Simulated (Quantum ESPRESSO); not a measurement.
# The band structure of SiC

Moissanite 3C (SiC) in the cubic space group F4̄3m; a = 4.358 Å. The plot shows bands taken from a PBE calculation by Quantum ESPRESSO (a plane-wave cutoff of 1007 eV). Dots are the computed points. Zero is the top of the valence band.

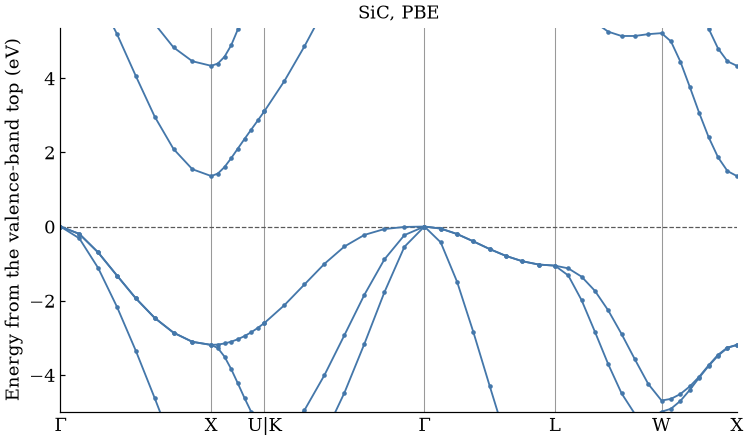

## Read from the plot

1. Where on the path does the valence band peak?
2. Where is the bottom of the conduction band?
3. Is the gap on this path direct, and how large is it?

## Answers

1. At Γ.
2. At X.
3. Indirect, 1.36 eV; the smallest vertical gap is 4.55 eV.

Gaps from PBE tend to fall short of measured ones, often by a third or more.

Measured cost of this study's runs, whether or not they are used above (Quantum ESPRESSO's pw.x, PBE, SiC, 2 atoms, cutoff 74 Ry), all on 8 MPI ranks of Intel Xeon 6975P-C (Granite Rapids), shared host:

| run | k-mesh | wall time |
| --- | --- | --- |
| SCF | 8×8×8 | 2.1 s |
| bands at fixed density | – | 1.5 s |

Each time is that of one step. Some steps read the files of earlier runs, which need not all be listed here.

[This study's Quantum ESPRESSO runs used version 7.5.]
